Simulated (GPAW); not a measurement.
# The Pd L₃ edge of CuPd beside the emission into the same level

CuPd (space group Pm3̄m, No. 221); a = 2.988 Å. The nearest neighbours of the Pd atom in question are eight Cu at 2.59 Å and six Pd at 2.99 Å. The Pd L₃ edge was computed with LDA in GPAW, from dipole transitions into the empty bands. The core level stays filled, so the final states are those of the ground state. Each line is drawn as a Gaussian of 2.25 eV full width that widens to 3.5 eV at 25 eV.

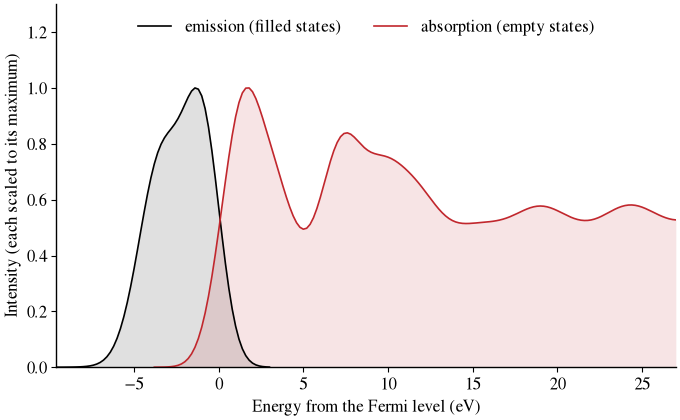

The emission is strongest 1.4 eV below the Fermi level, the absorption 1.7 eV above it. There is no gap on the mesh used, so the filled and empty parts meet. Both parts show the d and s character at the Pd atom: emission that of the filled bands, absorption that of the empty ones. Such bands belong to the neighbours as well. The L₂ edge, which follows at higher energy, isn't included. The missing core hole would change the absorption, in the first few eV most of all.

Wall times of the underlying runs (GPAW, LDA, CuPd, 2 atoms, cutoff 430 eV), all on 4 MPI ranks of Intel Xeon Platinum 8259CL at 2.50GHz (Skylake/Cascade Lake), shared host:

| run | k-mesh | spectrum's k-mesh | empty bands | wall time |
| --- | --- | --- | --- | --- |
| SCF | 8×8×8 | – | – | 10 s |
| core-level spectrum | 11×11×11 | 9×9×9 | 24 | 15 s |
